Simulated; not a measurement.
**Run report: GaAs, single-point calculation**

The run: single-point calculation of GaAs (R3m, 2 atoms in the cell). Method and program: DFT LDA, scalar-relativistic, plane waves, PAW, PAW set soft_1, no spin polarisation.

The structure derives from an entry of the Crystallography Open Database. Figures and captions count atoms from 1; the log counts them from 0 in places.

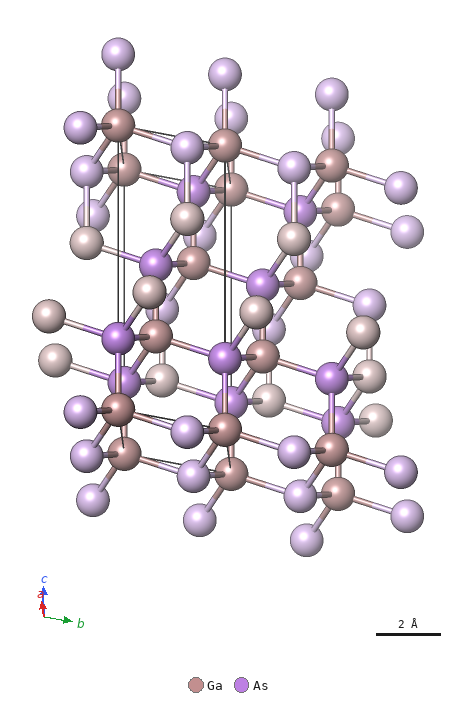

Fig. 1: The structure as given in the input (ball-and-stick view of the cell 3 times as large as that of the calculation, set on its symmetry axes, repeated 1 × 2 × 1, seen at an oblique angle; neighbours outside the cell are drawn fainter).

The input
```yaml
crystal:
  lattice:
    - [0.0, 2.662136079, 2.662136079]
    - [2.662136079, 0.0, 2.662136079]
    - [2.7349011319, 2.7349011319, -0.0727650528]
  atoms:
    - { symbol: Ga, position: [0.0, 0.0, 0.0] }
    - { symbol: As, position: [0.75, 0.75, 0.75] }
basis:
  ecutwfc: 420
kpoints:
  mp_grid: { grid: [12, 12, 12] }
hamiltonian:
  xc: lda
  pseudopotentials: { kind: paw, paw: { folder: soft_1 } }
scf:
  occupations: { method: gaussian, width: 0.05 }
output:
  forces: true
  stress: true
  eigenvalues: true
  write_density: true
  write_potential: true
  elf: true
  volumetric_format: npy
```

Launched with:
```bash
dft run input.yaml --threads 1 --pin off --max-ram 2048MiB --backend cpu --events-out ev --progress --plain --runs-dir out
```

What the program printed
```
Warning: [file] the record states the generating functional pbe (its physics header spells it `PBE`), which answers neither for hamiltonian.xc's functional nor for the lda family's — results may be inconsistent (PPs are generated against a specific XC)
Warning: [file] the record states the generating functional pbe (its physics header spells it `PBE`), which answers neither for hamiltonian.xc's functional nor for the lda family's — results may be inconsistent (PPs are generated against a specific XC)
Engine: dft, aarch64-unknown-linux-gnu
Pseudopotentials: kind: paw
Pseudopotential: Ga, paw, valence charge 13, recommended cutoff 420 eV (normal), [file]
Pseudopotential: As, paw, valence charge 15, recommended cutoff 420 eV (normal), [file]
Functional definition: SPW92
  exchange = slater_x
  correlation = pw_c
Crystal: 2 atoms, lattice volume = 39.280 Å³
Basis set: ecut = 420 eV, 761 PW (Γ)
Bands: 18, of which v1, the nominal top of the filled ones, is band 14 counted from 1 (13 counted from 0)
Symmetry: 6 space group operations
Space group: R3m (ITA 160), of the structure as read, at distance tolerance 3.4e-5 Å
k-points: 189 of 1728 (time reversal used)
Non-local potential: Ga, projectors of the file, l = 0: 2, l = 1: 2, l = 2: 3, l = 3: 1
Non-local potential: As, projectors of the file, l = 0: 2, l = 1: 2, l = 2: 3, l = 3: 1
PAW form: soft (Blöchl's): semilocal exchange-correlation on the pseudo side does not see the compensation charge
PAW frozen core: Ga, regenerated for the run's functional, and the local potential with it (the file was generated under x = pbe(κ = 0.804, μ = 0.2195149727645171), c = pbe(β = 0.06672455060314922))
PAW frozen core: As, regenerated for the run's functional, and the local potential with it (the file was generated under x = pbe(κ = 0.804, μ = 0.2195149727645171), c = pbe(β = 0.06672455060314922))
PAW one-centre angular grid: Ga, 590 points (default); XC on 64 Gauss nodes
PAW one-centre angular grid: As, 590 points (default); XC on 64 Gauss nodes
Initial density: superposition of atomic densities (chi_scale 0.1, normalization cell, long waves kept (reshape's long-wave potential 0.00 eV rms))
Initial wavefunctions: pseudopotential atomic-orbital guess
Functional: x = slater, c = lda
SCF iter   1: F=—  HF=-8481.306993 eV  |F-HF|=—  |Δ(HF+E_count)|=         —  Δρ=4.64e-2  dr2=5.66e-1  ethr=3.10e-3  ⟨swp⟩=5.8  Hψ=16863  notcnv=0
preconditioner: auto → none  [insulator: Δε(μ)=1.288 eV  Ē_g=16.456 eV  σ=0.050 eV  W_gap=1.00  n_scr=14 (ndim 8)  ℏωp=25.1 eV  f_vac=0.000  D(μ)=0.00/eV (n_scr^D=0)  ε∞_Penn≈3.3]
SCF iter   2: F=—  HF=-8481.157664 eV  |F-HF|=—  |Δ(HF+E_count)|=   1.49e-1  Δρ=1.97e-2  dr2=8.77e-2  ethr=2.02e-3  ⟨swp⟩=2.0  Hψ=5670  notcnv=0
SCF iter   3: F=—  HF=-8481.135805 eV  |F-HF|=—  |Δ(HF+E_count)|=   2.19e-2  Δρ=4.46e-3  dr2=2.95e-3  ethr=3.13e-4  ⟨swp⟩=2.9  Hψ=6623  notcnv=0
SCF iter   4: F=—  HF=-8481.133606 eV  |F-HF|=—  |Δ(HF+E_count)|=   2.20e-3  Δρ=8.19e-4  dr2=1.50e-4  ethr=1.05e-5  ⟨swp⟩=2.0  Hψ=6798  notcnv=0
SCF iter   5: F=—  HF=-8481.133595 eV  |F-HF|=—  |Δ(HF+E_count)|=   1.16e-5  Δρ=3.41e-4  dr2=2.90e-5  ethr=5.36e-7  ⟨swp⟩=2.0  Hψ=6048  notcnv=0
SCF iter   6: F=—  HF=-8481.133587 eV  |F-HF|=—  |Δ(HF+E_count)|=   7.94e-6  Δρ=6.48e-5  dr2=8.31e-7  ethr=1.03e-7  ⟨swp⟩=2.0  Hψ=6048  notcnv=0
SCF iter   7: F=-8481.133587 eV  HF=-8481.133587 eV  |F-HF|=1.69e-8  |Δ(HF+E_count)|=   2.48e-8  Δρ=1.50e-5  dr2=4.47e-8  ethr=3.57e-10  ⟨swp⟩=9.6  Hψ=25438  notcnv=0
SCF 1 converged in 7 iterations: F = -8481.133587 eV  dr2 = 4.47e-8
  Residual-converged pass: ⟨swp⟩=1.0  Hψ=4160  notcnv=0  max |occ|·‖R‖ = 7.0e-9 eV (tolerance 1.0e-8 eV)  dr2=4.47e-8  dr2_onsite=7.49e-8  max |Δocc| = 5.2e-49
  greatest PAW one-centre occupation: 0.999 electrons in one spin orbital (limit 2), on the As atom at site 1 (counted from 0), in its partial waves of l = 2
```

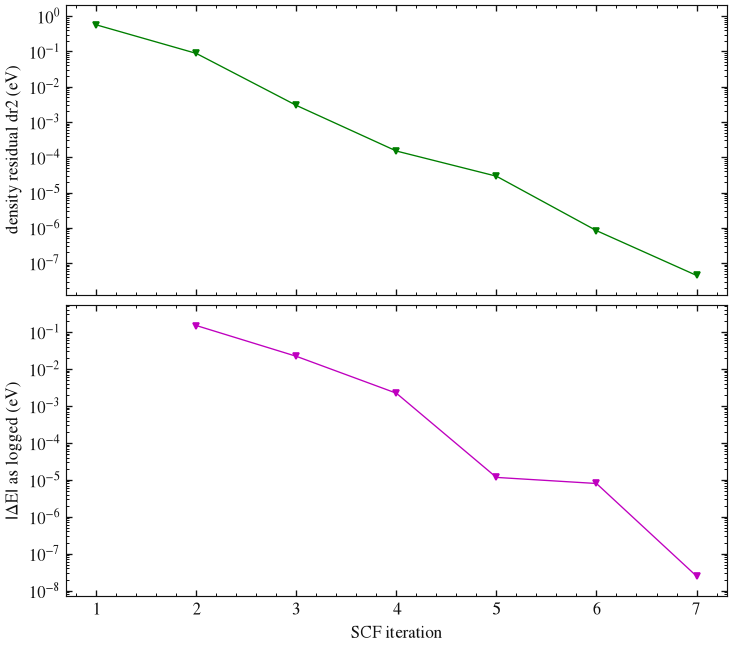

Fig. 2: Convergence of the self-consistent field: density residual dr2 and size of the energy change against the SCF iteration. The residual falls at every step.

```
SCF converged after 7 iterations
Free energy (F): -8481.133587 eV
Harris-Foulkes:  -8481.133587 eV  (|F-HF|=1.69e-8)
Internal energy: -8481.133587 eV  (E = F + TS)
E sigma→0 (E₀):  -8481.133587 eV
Fermi energy:    10.147349 eV
--- Per-component energies (eV) ---
  E_band       = -284.282101
  E_kinetic    = 214.951390
  E_local      = -3461.756337  (includes V_loc(G=0)·N_el)
  E_nonlocal   = -480.601703
  E_hartree    = 2052.388775
  E_xc         = -135.790941
  E_vxc        = -133.626716  (∫ρ·V_xc dr)
  E_paw        = -3847.693822  (= ΣΔE_a)
  E_vpaw       = -528.017489  (= ΣTr[D̂ρ^β])
  E_aug_tail   = -0.000235  (compensation charges beyond the density's cutoff)
  E_ewald      = -2826.434423
  E_core_change = 3.803710  (= ΣΔE_core)
  E_smearing   = -0.000000  (= −TS)
  E_closure    = 0.000000  (closes the sum)
  Σ components = -8481.133587   (vs F -8481.133587, Δ=0.00e0)
--- Forces (eV/Å), atoms counted from 1 ---
  atom   1  Ga     0.30034805     0.30034805    -0.30034805
  atom   2  As    -0.30037144    -0.30037144     0.30037144
  max |Σ_I F_I| component: 2.34e-5 eV/Å
--- Stress (GPa, compression-positive) ---
       11.152001      -2.963406       2.963406
       -2.963406      11.152001       2.963406
        2.963406       2.963406      11.152001
  P = ⅓ Tr σ = 11.1520 GPa (111.520 kbar)
--- Band table (eV; the first three rows and the last of 189) ---
  k-point 0: bands = ["-25.8951", "-25.8951", "-25.8947", "-25.8789", "-25.8789", "-5.6103", "-5.6103", "-5.6014", "-5.4872", "-5.4872", "-4.2648", "9.4715", "9.6812", "9.6812", "10.9043", "13.0241", "13.5449", "13.5449"]
  k-point 1: bands = ["-25.8950", "-25.8950", "-25.8947", "-25.8789", "-25.8789", "-5.6136", "-5.6082", "-5.6082", "-5.4873", "-5.4873", "-4.1705", "8.2485", "9.5601", "9.5601", "11.7763", "13.2271", "13.7181", "13.7181"]
  k-point 2: bands = ["-25.8948", "-25.8948", "-25.8946", "-25.8788", "-25.8788", "-5.6428", "-5.6027", "-5.6027", "-5.4873", "-5.4873", "-3.8993", "6.5457", "9.2752", "9.2752", "11.9536", "14.1009", "14.1009", "14.4357"]
  k-point 188: bands = ["-25.8947", "-25.8940", "-25.8921", "-25.8786", "-25.8779", "-5.7661", "-5.5643", "-5.5395", "-5.5006", "-5.4848", "-1.2616", "2.3963", "5.1508", "6.6366", "13.1633", "13.6980", "16.6546", "17.7111"]
```

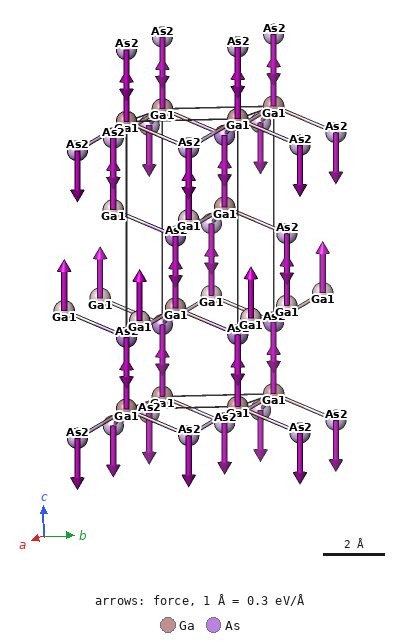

Fig. 3: Forces on the atoms as pink arrows (ball-and-stick view of the cell 3 times as large as that of the calculation, set on its symmetry axes, seen slightly off an axis; neighbours outside the cell are drawn fainter; atoms are numbered from 1 in the order of the input). The largest act on As2 (0.52 eV/Å); Ga1 (0.52 eV/Å). The geometry is not a stationary point of this energy.

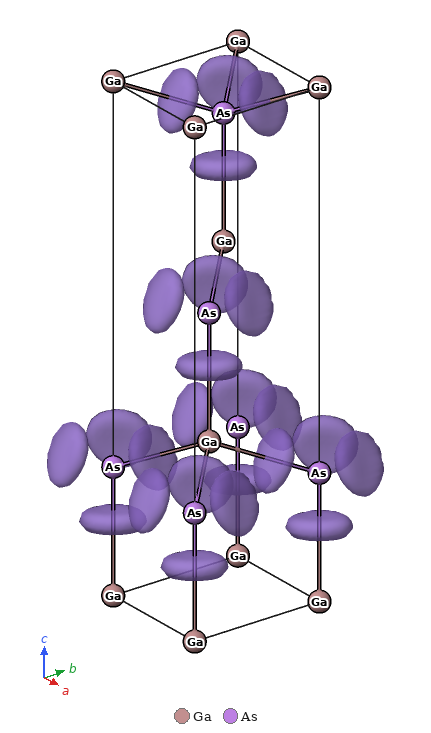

Fig. 4: Isosurface of the ELF at 0.7 (purple), seen slightly off an axis. Core shells and regions of very low density are left out. Sticks mark near contacts. The outline is the cell set on symmetry axes. Profiles from the grid: Ga–As (2.32 Å): the ELF peaks at about 0.80 between the atoms, which marks a covalent bond. Ga–As (2.40 Å): the ELF peaks at about 0.80 between the atoms (localised, shared-pair bonding). Core electrons are frozen (PAW), so the fields are smoothed inside the atomic spheres.

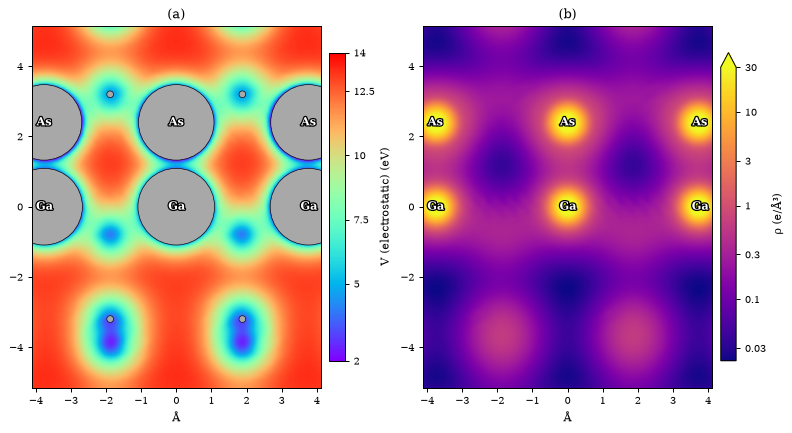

Fig. 5: (a) electrostatic potential (local pseudopotential plus Hartree) felt by an electron; (b) valence electron density on the (100) plane of the conventional cell. Grey discs, where drawn, cover atomic cores. Atoms in the plane: Ga and As. Ga–As (2.40 Å): ρ at the midpoint is about 0.53 e/Å³. Away from the nuclei the density in this plane falls to 0.02 e/Å³ at its lowest. Outside the cores the potential energy rises away from the atoms and is highest about 2.3 Å from the nearest atoms; outside the discs it spans about 11 eV, and its zero is arbitrary.

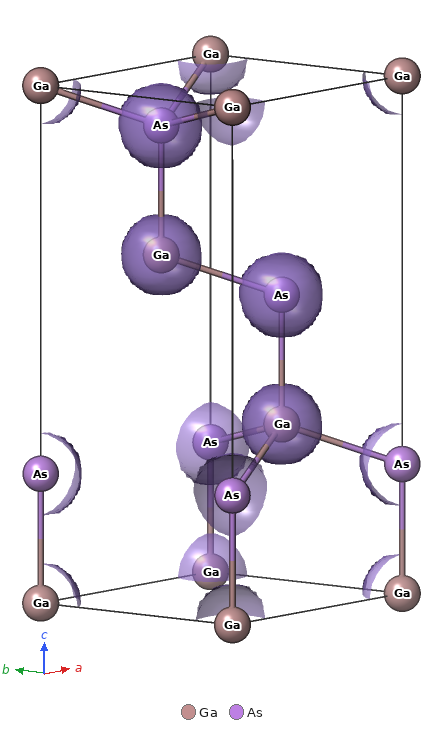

Fig. 6: Isosurface of the valence charge density (pseudo) at 1 e/Å³ (purple), seen at an oblique angle. Sticks mark near contacts. The outline is the cell set on symmetry axes. At this value the density breaks into separate islands; it holds about 70 % of the electrons treated as valence (semicore included). It is pinched off along the Ga–As (2.32 Å) and Ga–As (2.40 Å) contacts. On the grid the lowest density along these lines, outside the cores, is 0.58 e/Å³ (Ga–As, 2.32 Å) and 0.51 e/Å³ (Ga–As, 2.40 Å).

Results in brief

| quantity | value |
| --- | --- |
| outcome | converged |
| space group (tolerance 0.01 Å) | R3m (160) |
| electrons treated | 28 |
| free energy | −8481.1336 eV |
| Fermi energy | 10.147 eV |
| gap on the k-point mesh | 0.93 eV |
| pressure | 11.15 GPa |
| largest force (length of the vector) | 0.520 eV/Å |
| hardware | 1 thread of Arm Neoverse N1, 98 GiB of memory available, shared host |
| wall time | 34 s |
| peak memory | 0.41 GiB |

Notes

The program warns: the PAW datasets were made with another functional. The cell is under a pressure of 11.2 GPa at this level, so it is not at its equilibrium volume.
